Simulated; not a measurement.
# TiSi₂: density of states, PBE and PBEsol

Zhiqinite (TiSi₂), orthorhombic, space group Fddd (No. 70), a = 4.773 Å, b = 8.236 Å and c = 8.523 Å. The same cell was run with PBE and PBEsol. Each set counts from its own Fermi level. Curves are smoothed (Gaussian, σ = 0.1 eV).

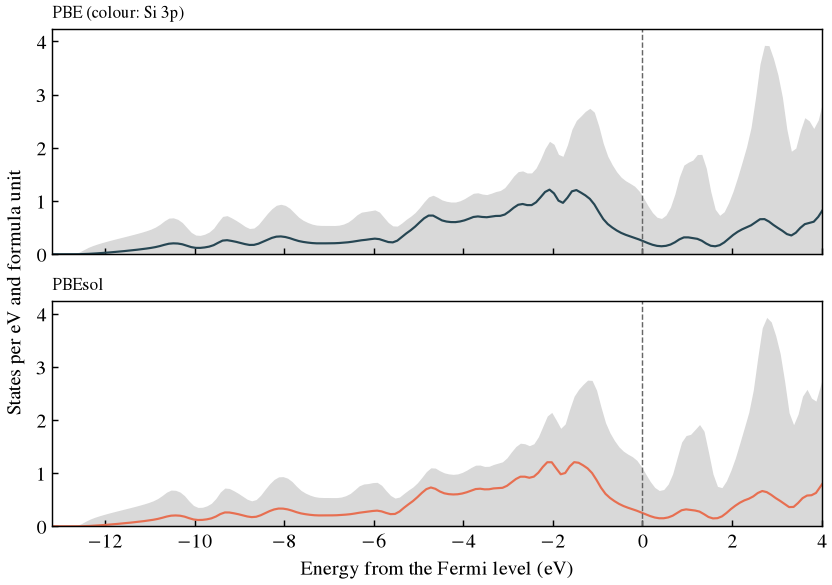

Means are taken over the group of filled bands that holds most of a shell.

| level | states at the Fermi level (per eV and formula unit) | mean energy of filled Si 3p (eV) |
| --- | --- | --- |
| PBE | 1.1 | −3.99 |
| PBEsol | 1.1 | −3.97 |

The mean energies in the table differ by less than 0.1 eV.

Unless a measurement is named, the values are calculated.

Run times and hardware (SCF, bands and DOS, TiSi2, 6 atoms, k-mesh 10×10×10, cutoff 420 eV, dense mesh 16×16×16), all on 2 threads of Arm Neoverse V1, shared host:

| level | wall time |
| --- | --- |
| PBE | 54 s |
| PBEsol | 54 s |
